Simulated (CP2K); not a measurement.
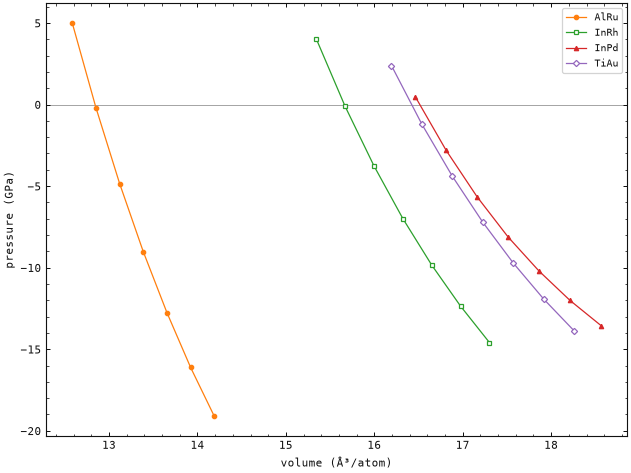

Pressure against volume, with one curve for each compound, for AlRu, InPd, InRh and TiAu (all in space group Pm-3m (No. 221)).

Settings that differ: AlRu: density cutoff 6120 eV, k mesh 9×9×9, smearing width 0.05 eV; InRh: density cutoff 6120 eV, k mesh 8×8×8, smearing width 0.1 eV; InPd: density cutoff 6800 eV, k mesh 8×8×8, smearing width 0.1 eV; TiAu: density cutoff 6800 eV, k mesh 8×8×8, smearing width 0.1 eV.

The fitted equilibrium volumes, smallest first, are AlRu 12.841, InRh 15.661, TiAu 16.418, InPd 16.513 Å³/atom. The fitted bulk moduli, smallest first, are InPd 165.1, TiAu 168.4, InRh 187.5, AlRu 236.9 GPa. For AlRu, the pressure falls from 5.00 GPa at volume 12.58 Å³/atom to −19.11 GPa at 14.19 Å³/atom, and changes sign near 12.84 Å³/atom. For InRh, the pressure falls from 4.03 GPa at volume 15.34 Å³/atom to −14.59 GPa at 17.30 Å³/atom, and changes sign near 15.66 Å³/atom. For InPd, the pressure falls from 0.49 GPa at volume 16.46 Å³/atom to −13.55 GPa at 18.56 Å³/atom, and changes sign near 16.51 Å³/atom.

Method: DFT in Gaussian orbitals with a plane-wave density, no spin polarisation; energies at scaled volumes of the given cell, shape and fractions fixed, counted from the fit's minimum, third-order Birch-Murnaghan fit (CP2K 2026.2). Level: LDA.

- occupations: Fermi–Dirac
- potentials: GTH PADE with UZH TZVP basis

Limits of the calculation: the fit and the printed pressures don't fully agree, or the minimum lies near the end of the range (InPd); spin-orbit coupling left out, heavy elements (TiAu).

Cost: 4 timed runs behind this (LDA equation of state; inputs of 2 atoms) took 6.7 to 20 min of wall time each, on one thread of AMD EPYC 9R45 (Zen 5) or Intel Xeon Platinum 8488C (Sapphire Rapids). The hosts were shared, so the times are rough.
